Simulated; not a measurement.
# SeS2 (singlet): correlated methods under varied settings

Aim: run SeS2 (singlet) at one geometry under a spread of methods and options, and see what each costs and gives.

Method: the settings change from run to run; program: unnamed code, Gaussian basis.

14 further runs of the same task are left out: 6 that didn't finish, 8 set aside as unsound or not needed. Runs told in other sessions of the task aren't counted.

## 1. The geometry

The geometry is a PBE0/def2-TZVP stationary point (not a proven minimum). No spin-orbit coupling is included. The filled d shell of Se may be among the frozen orbitals whatever the setting's name suggests.

3 atoms, charge 0, spin multiplicity 1.

Atoms are counted from 1 here; the program's logs count them from 0.

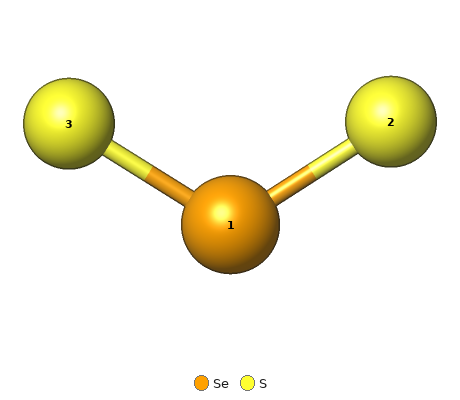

The structure; selenium orange, sulfur yellow; atoms are numbered from 1 in the order of the file.

Geometry (Å):

| atom | x (Å) | y (Å) | z (Å) |
| --- | --- | --- | --- |
| Se1 | 0.00000 | -0.49010 | 0.00000 |
| S2 | 0.00000 | 0.60343 | -1.72654 |
| S3 | 0.00000 | 0.60343 | 1.72654 |

## 2. CISD/cc-pVDZ

in.yaml

```yaml
crystal:
  periodic: [false, false, false]
  atoms:
    - {symbol: Se, position_ang: [0.000000, -0.490099, 0.000000]}
    - {symbol: S, position_ang: [0.000000, 0.603433, -1.726536]}
    - {symbol: S, position_ang: [0.000000, 0.603433, 1.726536]}
basis:
  gaussian: {orbitals: cc-pVDZ}
hamiltonian: {pseudopotentials: {relativity: scalar}}
correlation: {active_space: {ras: {orbitals: [9, 0, 30], electrons: 18, max_holes: 2, max_particles: 2}, fixed_orbitals: true}}
output: {forces: true}
```

Run with:

```bash
> dft run in.yaml --threads 1 --pin off --events-out ev --progress --plain --max-ram 2393MiB
```

What it wrote:

```text
Functional definition: HF
  name "HF"
  cite "Fock, Z. Phys. 61, 126 (1930) doi:10.1007/BF01340294"
  parent pbe
  exchange = exact_x
  correlation = 0
709 factors; integrals over basis functions are off by at most 1.0e-3 eV
mean field evaluation 1: about -87582.3116 eV, gradient 2.3e1 eV
mean field evaluation 2: about -87582.4165 eV, gradient 2.4e1 eV
mean field evaluation 4: about -87584.2778 eV, gradient 1.7e0 eV
mean field evaluation 8: about -87584.3070 eV, gradient 2.0e-1 eV
mean field evaluation 16: about -87584.3076 eV, gradient 2.2e-6 eV
mean field -87584.30757979 eV, -3218.6639367812 hartree, gradient 1.7e-6 eV, S^2 0.000000; 0 other end points of the search recorded, 0 dependent functions left out
reference -87584.30757979 eV, -3218.6639367812 hartree; 33, 33 occupied and 30, 30 virtual orbitals, 709 factors
state -87594.02294110 eV, -3219.0209697240 hartree
the calculation of the forces begins
Total energy: -87594.02294110 eV, -3219.0209697240 hartree
Relativity: scalar
Atom 0 at     0.000000    -0.490099     0.000000 Å, force    -0.000000    -0.221807     0.000000 eV/Å
Atom 1 at     0.000000     0.603433    -1.726536 Å, force     0.000000     0.110904    -0.142946 eV/Å
Atom 2 at     0.000000     0.603433     1.726536 Å, force     0.000000     0.110904     0.142946 eV/Å
Dipole moment:    -0.000000    -0.306425     0.000000 e Å
```

It took 5.5 s on 1 thread of Intel Xeon at 2.60GHz, shared host.

From the report: 27,031 determinants.

## 3. CCSDT on UHF/STO-3G

in.yaml

```yaml
crystal:
  periodic: [false, false, false]
  atoms:
    - {symbol: Se, position_ang: [0.000000, -0.490099, 0.000000]}
    - {symbol: S, position_ang: [0.000000, 0.603433, -1.726536]}
    - {symbol: S, position_ang: [0.000000, 0.603433, 1.726536]}
basis:
  gaussian: {orbitals: STO-3G}
magnetization: {spin_polarized: true, initial_magnetization: 0}
hamiltonian: {pseudopotentials: {relativity: none}}
correlation: {method: ccsdt, electrons: outside_noble_gas}
output: {forces: true}
```

Same command.

What it wrote:

```text
Functional definition: HF
  name "HF"
  cite "Fock, Z. Phys. 61, 126 (1930) doi:10.1007/BF01340294"
  parent pbe
  exchange = exact_x
  correlation = 0
550 factors; integrals over basis functions are off by at most 3.8e-8 eV
mean field evaluation 1: about -85980.7761 eV, gradient 1.3e1 eV
mean field evaluation 2: about -85980.8086 eV, gradient 1.3e1 eV
mean field evaluation 4: about -85982.4317 eV, gradient 6.8e-1 eV
mean field evaluation 8: about -85982.4444 eV, gradient 6.9e-2 eV
mean field evaluation 16: about -85982.4441 eV, gradient 3.7e-5 eV
mean field evaluation 32: about -85984.7435 eV, gradient 8.4e-3 eV
mean field evaluation 64: about -85984.7435 eV, gradient 8.1e-6 eV
mean field evaluation 96: about -85982.2133 eV, gradient 3.8e-6 eV
mean field evaluation 128: about -85984.3817 eV, gradient 1.1e0 eV
mean field evaluation 160: about -85983.8664 eV, gradient 5.2e0 eV
mean field evaluation 192: about -85981.7248 eV, gradient 1.1e1 eV
mean field evaluation 224: about -85984.0835 eV, gradient 5.2e-1 eV
mean field evaluation 256: about -85983.3083 eV, gradient 1.7e-3 eV
mean field evaluation 288: about -85981.8952 eV, gradient 1.5e0 eV
mean field evaluation 320: about -85979.7793 eV, gradient 5.2e-2 eV
mean field evaluation 352: about -85978.8148 eV, gradient 1.8e-2 eV
mean field evaluation 384: about -85980.6173 eV, gradient 2.9e-3 eV
mean field evaluation 416: about -85979.7741 eV, gradient 5.0e-3 eV
mean field evaluation 448: about -85982.1883 eV, gradient 8.2e-1 eV
mean field evaluation 480: about -85981.9946 eV, gradient 3.8e-1 eV
mean field evaluation 512: about -85980.0474 eV, gradient 1.1e-1 eV
mean field evaluation 544: about -85979.7741 eV, gradient 5.1e-3 eV
mean field evaluation 576: about -85982.2108 eV, gradient 1.1e-1 eV
mean field evaluation 608: about -85981.9799 eV, gradient 6.8e-1 eV
mean field evaluation 640: about -85980.6139 eV, gradient 2.0e-1 eV
mean field evaluation 672: about -85979.2293 eV, gradient 5.4e-2 eV
mean field evaluation 704: about -85984.0971 eV, gradient 6.9e-3 eV
mean field evaluation 736: about -85983.3086 eV, gradient 2.8e-2 eV
mean field evaluation 768: about -85982.0033 eV, gradient 1.2e-1 eV
mean field evaluation 800: about -85980.0731 eV, gradient 4.2e0 eV
mean field -85984.74354878 eV, -3159.8810428652 hartree, gradient 5.6e-6 eV, S^2 0.959531; 21 other end points of the search recorded, 0 dependent functions left out
determinant -85984.74354878 eV, -3159.8810428652 hartree, with singles and doubles -85986.30724978 eV, -3159.9385078170 hartree
determinant -85984.09706962 eV, -3159.8572851943 hartree, with singles and doubles -85985.50368720 eV, -3159.9089774369 hartree
determinant -85983.30831539 eV, -3159.8282990110 hartree, with singles and doubles -85984.44226093 eV, -3159.8699707411 hartree
determinant -85982.21331585 eV, -3159.7880585199 hartree, with singles and doubles -85985.39110202 eV, -3159.9048400079 hartree
determinant -85982.00398292 eV, -3159.7803656766 hartree, with singles and doubles -85985.07156855 eV, -3159.8930973694 hartree
determinant -85982.44411929 eV, -3159.7965403900 hartree, with singles and doubles -85986.30927733 eV, -3159.9385823283 hartree
determinant -85984.74354878 eV, -3159.8810428652 hartree, with singles and doubles -85986.42995000 eV, -3159.9430169668 hartree
determinant -85982.44411929 eV, -3159.7965403900 hartree, with singles and doubles -85986.30434284 eV, -3159.9384009891 hartree
24 core orbitals not correlated: weight in the atoms' cores, before any rotation towards them, 0.998 or more for the frozen orbitals, at most 0.001 for the correlated occupied ones
reference -85984.74354878 eV, -3159.8810428652 hartree; 9, 9 occupied and 3, 3 virtual orbitals, 550 factors
second order -1.05560189 eV of doubles, -0.00000000 eV of singles
cycle   1  -1.28265498 eV  change   -2.3e-1 eV  update   7.5e-2
cycle   2  -1.49332787 eV  change   -2.1e-1 eV  update   4.4e-2
cycle   3  -1.57444285 eV  change   -8.1e-2 eV  update   2.9e-2
cycle   4  -1.60987448 eV  change   -3.5e-2 eV  update   1.8e-2
cycle   5  -1.62222737 eV  change   -1.2e-2 eV  update   1.5e-2
cycle   6  -1.64117849 eV  change   -1.9e-2 eV  update   1.3e-2
cycle   7  -1.65661432 eV  change   -1.5e-2 eV  update   1.3e-2
cycle   8  -1.70246893 eV  change   -4.6e-2 eV  update   1.2e-2
cycle   9  -1.82731591 eV  change   -1.2e-1 eV  update   1.1e-2
cycle  10  -1.84578744 eV  change   -1.8e-2 eV  update   7.7e-3
cycle  11  -1.87787121 eV  change   -3.2e-2 eV  update   4.9e-3
cycle  12  -1.87254088 eV  change    5.3e-3 eV  update   2.4e-3
cycle  13  -1.88086626 eV  change   -8.3e-3 eV  update   1.3e-3
cycle  14  -1.87950062 eV  change    1.4e-3 eV  update   6.7e-4
cycle  15  -1.87946273 eV  change    3.8e-5 eV  update   4.8e-4
cycle  16  -1.88043129 eV  change   -9.7e-4 eV  update   3.1e-4
cycle  17  -1.88042830 eV  change    3.0e-6 eV  update   2.2e-4
cycle  18  -1.88023219 eV  change    2.0e-4 eV  update   1.9e-4
cycle  19  -1.88053627 eV  change   -3.0e-4 eV  update   9.3e-5
cycle  20  -1.88041429 eV  change    1.2e-4 eV  update   6.4e-5
cycle  21  -1.88034008 eV  change    7.4e-5 eV  update   5.1e-5
cycle  22  -1.88020518 eV  change    1.3e-4 eV  update   2.3e-5
cycle  23  -1.88017998 eV  change    2.5e-5 eV  update   1.1e-5
cycle  24  -1.88017117 eV  change    8.8e-6 eV  update   7.6e-6
cycle  25  -1.88017665 eV  change   -5.5e-6 eV  update   3.9e-6
cycle  26  -1.88017868 eV  change   -2.0e-6 eV  update   2.8e-6
cycle  27  -1.88017925 eV  change   -5.7e-7 eV  update   1.9e-6
cycle  28  -1.88018042 eV  change   -1.2e-6 eV  update   1.1e-6
cycle  29  -1.88018004 eV  change    3.8e-7 eV  update   7.6e-7
cycle  30  -1.88017993 eV  change    1.0e-7 eV  update   4.7e-7
cycle  31  -1.88018003 eV  change   -9.8e-8 eV  update   2.7e-7
the calculation of the forces begins
Total energy: -85986.62372881 eV, -3159.9501382070 hartree
Atom 0 at     0.000000    -0.490099     0.000000 Å, force     0.000000    -4.347755    -0.000000 eV/Å
Atom 1 at     0.000000     0.603433    -1.726536 Å, force    -0.000000     2.173877    -2.792959 eV/Å
Atom 2 at     0.000000     0.603433     1.726536 Å, force    -0.000000     2.173877     2.792960 eV/Å
Dipole moment:    -0.000000     0.066712    -0.000000 e Å
```

Run time: 11 s. Hardware: 1 thread of Intel Xeon at 2.60GHz, shared host.

From the report: ⟨S²⟩ of the determinant 0.960 (pure singlet: 0.00); correlation -1.8802 eV; T1 0.077; largest double amplitude 0.45. The determinant of CCSDT (⟨S²⟩ 0.96) is far from a pure spin state, so its energy mixes those of several spin states; high orders of coupled cluster remove much of that, low ones don't.

## 4. BCCD(T)/def2-SVP

in.yaml

```yaml
crystal:
  periodic: [false, false, false]
  atoms:
    - {symbol: Se, position_ang: [0.000000, -0.490099, 0.000000]}
    - {symbol: S, position_ang: [0.000000, 0.603433, -1.726536]}
    - {symbol: S, position_ang: [0.000000, 0.603433, 1.726536]}
basis:
  gaussian: {orbitals: def2-SVP}
magnetization: {spin_polarized: false}
hamiltonian: {xc: {name: PBE}}
correlation: {method: bccd_t, electrons: outside_noble_gas, diis_vectors: 1}
```

Launched as before.

What it wrote:

```text
Functional definition: PBE
  name "PBE"
  cite "Perdew, Burke & Ernzerhof, Phys. Rev. Lett. 77, 3865 (1996) doi:10.1103/PhysRevLett.77.3865"
  parent pbe
  parameter kappa = 0.804
  parameter beta = 0.06672455060314922
  exchange = pbe_x(kappa = kappa, mu = beta*pi^2/3)
  correlation = pbe_c(beta = beta)
625 factors; integrals over basis functions are off by at most 8.9e-4 eV
mean field evaluation 1: about -86984.5886 eV, gradient 2.7e1 eV
mean field evaluation 2: about -86984.5901 eV, gradient 2.7e1 eV
mean field evaluation 4: about -86986.4567 eV, gradient 4.2e0 eV
mean field evaluation 8: about -86986.5114 eV, gradient 3.9e-2 eV
mean field evaluation 16: about -86986.5114 eV, gradient 7.0e-6 eV
mean field -86986.51139670 eV, -3196.6953322537 hartree, gradient 7.0e-6 eV, S^2 0.000000; 0 other end points of the search recorded, 0 dependent functions left out
24 core orbitals not correlated: weight in the atoms' cores, before any rotation towards them, 1.000 or more for the frozen orbitals, at most 0.000 for the correlated occupied ones
reference -86920.40291937 eV, -3194.2658905216 hartree; 9, 9 occupied and 35, 35 virtual orbitals, 625 factors
second order -11.74190669 eV of doubles, -0.51737654 eV of singles
cycle   1  -11.19201895 eV  change    8.9e-1 eV  update   1.7e-1
cycle   2  -11.71223904 eV  change   -5.2e-1 eV  update   9.1e-2
cycle   3  -11.83018609 eV  change   -1.2e-1 eV  update   1.7e-2
cycle   4  -11.85633722 eV  change   -2.6e-2 eV  update   8.5e-3
cycle   5  -11.86520251 eV  change   -8.9e-3 eV  update   5.3e-3
cycle   6  -11.86909577 eV  change   -3.9e-3 eV  update   3.1e-3
cycle   7  -11.87021888 eV  change   -1.1e-3 eV  update   2.1e-3
cycle   8  -11.87181810 eV  change   -1.6e-3 eV  update   1.3e-3
cycle   9  -11.87173339 eV  change    8.5e-5 eV  update   9.1e-4
cycle  10  -11.87232973 eV  change   -6.0e-4 eV  update   5.5e-4
cycle  11  -11.87224261 eV  change    8.7e-5 eV  update   4.0e-4
cycle  12  -11.87251452 eV  change   -2.7e-4 eV  update   2.5e-4
cycle  13  -11.87244391 eV  change    7.1e-5 eV  update   1.8e-4
cycle  14  -11.87256938 eV  change   -1.3e-4 eV  update   1.1e-4
cycle  15  -11.87253891 eV  change    3.0e-5 eV  update   7.6e-5
cycle  16  -11.87259111 eV  change   -5.2e-5 eV  update   4.9e-5
cycle  17  -11.87257435 eV  change    1.7e-5 eV  update   3.4e-5
cycle  18  -11.87260023 eV  change   -2.6e-5 eV  update   2.1e-5
cycle  19  -11.87259349 eV  change    6.7e-6 eV  update   1.5e-5
perturbative correction -0.71043001 eV, -0.0261078215 hartree
WARN: these amplitudes may be one of several solutions (largest doubles amplitude 0.18, level shift 0.29 eV)
Total energy: -86932.98594287 eV, -3194.7283081062 hartree
```

It took 2.6 s on 1 thread of Intel Xeon at 2.60GHz, shared host.

From the report: correlation -12.5830 eV; largest double amplitude 0.18. The report flags that the cluster equations may have other roots.

## 5. CASSCF(10,7)/cc-pVDZ

in.yaml

```yaml
crystal:
  periodic: [false, false, false]
  atoms:
    - {symbol: Se, position_ang: [0.000000, -0.490099, 0.000000]}
    - {symbol: S, position_ang: [0.000000, 0.603433, -1.726536]}
    - {symbol: S, position_ang: [0.000000, 0.603433, 1.726536]}
basis:
  gaussian: {orbitals: cc-pVDZ}
correlation: {active_space: {window: {electrons: 10, orbitals: 7}, states: [{multiplicity: 1, weights: [1, 1, 1, 1]}, {multiplicity: 3, weights: [1]}]}}
accuracy: high
```

Launched as before.

What it wrote:

```text
Functional definition: HF
  name "HF"
  cite "Fock, Z. Phys. 61, 126 (1930) doi:10.1007/BF01340294"
  parent pbe
  exchange = exact_x
  correlation = 0
1289 factors; integrals over basis functions are off by at most 4.6e-9 eV
mean field evaluation 1: about -86933.4362 eV, gradient 2.4e1 eV
mean field evaluation 2: about -86933.7674 eV, gradient 2.4e1 eV
mean field evaluation 4: about -86935.7335 eV, gradient 1.8e0 eV
mean field evaluation 8: about -86935.7716 eV, gradient 1.9e-1 eV
mean field evaluation 16: about -86935.7721 eV, gradient 1.2e-8 eV
mean field -86935.77205779 eV, -3194.8306959409 hartree, gradient 6.5e-8 eV, S^2 0.000000; 0 other end points of the search recorded, 0 dependent functions left out
reference -86935.77205779 eV, -3194.8306959409 hartree; 33, 33 occupied and 30, 30 virtual orbitals, 1289 factors
state -86937.40386608 eV, -3194.8906637895 hartree
state -86935.99039068 eV, -3194.8387195268 hartree
state -86935.69482884 eV, -3194.8278578296 hartree
state -86934.35761243 eV, -3194.7787160328 hartree
state -86936.37403947 eV, -3194.8528183598 hartree
Total energy: -86935.96414750 eV, -3194.8377551077 hartree
```

Wall time 18 s (1 thread of Intel Xeon at 2.60GHz, shared host); peak memory 0.3 GiB.

From the report: 441 determinants; active occupations (of the averaged states) 1.99, 1.97, 1.67, 1.60, 1.59, 1.14, 0.04.

## 6. BCCD(T)/STO-3G

in.yaml

```yaml
crystal:
  periodic: [false, false, false]
  atoms:
    - {symbol: Se, position_ang: [0.000000, -0.490099, 0.000000]}
    - {symbol: S, position_ang: [0.000000, 0.603433, -1.726536]}
    - {symbol: S, position_ang: [0.000000, 0.603433, 1.726536]}
basis:
  gaussian: {orbitals: STO-3G}
magnetization: {spin_polarized: false}
hamiltonian: {xc: {name: B3LYP}}
correlation: {method: bccd_t, electrons: outside_noble_gas}
```

Same command.

What it wrote:

```text
Functional definition: B3LYP
  name "B3LYP"
  cite "Stephens, Devlin, Chabalowski & Frisch, J. Phys. Chem. 98, 11623 (1994) doi:10.1021/j100096a001"
  cite "Becke, Phys. Rev. A 38, 3098 (1988) doi:10.1103/PhysRevA.38.3098"
  cite "Lee, Yang & Parr, Phys. Rev. B 37, 785 (1988) doi:10.1103/PhysRevB.37.785"
  cite "Vosko, Wilk & Nusair, Can. J. Phys. 58, 1200 (1980) doi:10.1139/p80-159"
  parameter a0 = 0.2
  parameter ax = 0.72
  parameter ac = 0.81
  exchange = (1 - a0 - ax)*slater_x + ax*b88_x + a0*exact_x
  correlation = (1 - ac)*vwn_rpa_c + ac*lyp_c
366 factors; integrals over basis functions are off by at most 9.8e-6 eV
mean field evaluation 1: about -86051.0212 eV, gradient 1.5e1 eV
mean field evaluation 2: about -86051.0298 eV, gradient 1.5e1 eV
mean field evaluation 4: about -86052.1458 eV, gradient 8.7e-1 eV
mean field evaluation 8: about -86052.1499 eV, gradient 1.0e-2 eV
mean field evaluation 16: about -86052.1499 eV, gradient 4.9e-7 eV
mean field -86052.14991742 eV, -3162.3581812231 hartree, gradient 4.9e-7 eV, S^2 0.000000; 0 other end points of the search recorded, 0 dependent functions left out; unrestricted orbitals would lower it
unrestricted determinant -85984.74331635 eV, -3159.8810343235 hartree, S^2 0.9595
24 core orbitals not correlated: weight in the atoms' cores, before any rotation towards them, 0.997 or more for the frozen orbitals, at most 0.001 for the correlated occupied ones
reference -85982.00849836 eV, -3159.7805316162 hartree; 9, 9 occupied and 3, 3 virtual orbitals, 366 factors
second order -4.24175827 eV of doubles, -0.19717469 eV of singles
cycle   1  -3.61234842 eV  change   -5.4e-1 eV  update   9.5e-2
cycle   2  -3.82148061 eV  change   -2.1e-1 eV  update   5.0e-2
cycle   3  -4.07463982 eV  change   -2.5e-1 eV  update   3.7e-2
cycle   4  -4.16721247 eV  change   -9.3e-2 eV  update   1.9e-2
cycle   5  -4.18806952 eV  change   -2.1e-2 eV  update   5.0e-3
cycle   6  -4.18388472 eV  change    4.2e-3 eV  update   2.1e-3
cycle   7  -4.18596430 eV  change   -2.1e-3 eV  update   8.5e-4
cycle   8  -4.18520725 eV  change    7.6e-4 eV  update   3.9e-4
cycle   9  -4.18531303 eV  change   -1.1e-4 eV  update   1.8e-4
cycle  10  -4.18548041 eV  change   -1.7e-4 eV  update   9.6e-5
cycle  11  -4.18542003 eV  change    6.0e-5 eV  update   4.8e-5
cycle  12  -4.18547284 eV  change   -5.3e-5 eV  update   3.3e-5
cycle  13  -4.18546448 eV  change    8.4e-6 eV  update   2.2e-5
cycle  14  -4.18545244 eV  change    1.2e-5 eV  update   1.4e-5
cycle  15  -4.18545029 eV  change    2.1e-6 eV  update   6.3e-6
cycle  16  -4.18545145 eV  change   -1.2e-6 eV  update   3.1e-6
perturbative correction -0.28387343 eV, -0.0104321561 hartree
WARN: the results are in doubt because among natural orbitals full CI differs from the method by -0.088 eV
Total energy: -85986.47782325 eV, -3159.9447762763 hartree
In doubt: among natural orbitals full CI differs from the method by -0.088 eV
```

Wall time 1.4 s (1 thread of Intel Xeon at 2.60GHz, shared host).

From the report: correlation -4.4693 eV; largest double amplitude 0.45. The program marks this result as in doubt; its last lines say why.

## 7. MP2 on UHF/STO-3G

in.yaml, as its differences from that of step 6:

```diff
@@ -8,4 +8,4 @@
   gaussian: {orbitals: STO-3G}
-magnetization: {spin_polarized: false}
-hamiltonian: {xc: {name: B3LYP}}
-correlation: {method: bccd_t, electrons: outside_noble_gas}
+magnetization: {spin_polarized: true, initial_magnetization: 0}
+correlation: {method: mp2, electrons: all}
+accuracy: high
```

Same command.

What it wrote:

```text
Functional definition: HF
  name "HF"
  cite "Fock, Z. Phys. 61, 126 (1930) doi:10.1007/BF01340294"
  parent pbe
  exchange = exact_x
  correlation = 0
572 factors; integrals over basis functions are off by at most 5.5e-9 eV
mean field evaluation 1: about -85980.7396 eV, gradient 1.3e1 eV
mean field evaluation 2: about -85980.8017 eV, gradient 1.3e1 eV
mean field evaluation 4: about -85982.4316 eV, gradient 6.8e-1 eV
mean field evaluation 8: about -85982.4441 eV, gradient 1.0e-7 eV
mean field evaluation 16: about -85982.4452 eV, gradient 9.9e-2 eV
mean field evaluation 32: about -85983.1070 eV, gradient 7.4e0 eV
mean field evaluation 64: about -85984.0971 eV, gradient 1.3e-3 eV
mean field evaluation 96: about -85980.0303 eV, gradient 1.1e1 eV
mean field evaluation 128: about -85982.4441 eV, gradient 8.6e-3 eV
mean field -85984.74354889 eV, -3159.8810428692 hartree, gradient 8.3e-9 eV, S^2 0.959531; 19 other end points of the search recorded, 0 dependent functions left out
reference -85984.74354889 eV, -3159.8810428692 hartree; 33, 33 occupied and 3, 3 virtual orbitals, 572 factors
second order -1.08633757 eV of doubles, -0.00000000 eV of singles
Total energy: -85985.82988646 eV, -3159.9209650385 hartree
```

Run time: 7 s. Hardware: 1 thread of Intel Xeon at 2.60GHz, shared host.

From the report: ⟨S²⟩ of the determinant 0.960 (pure singlet: 0.00). The determinant of MP2 (⟨S²⟩ 0.96) is far from a pure spin state, so its energy mixes those of several spin states; that is harmless only where they are near-degenerate.

(Continued in part 2 of 2.)
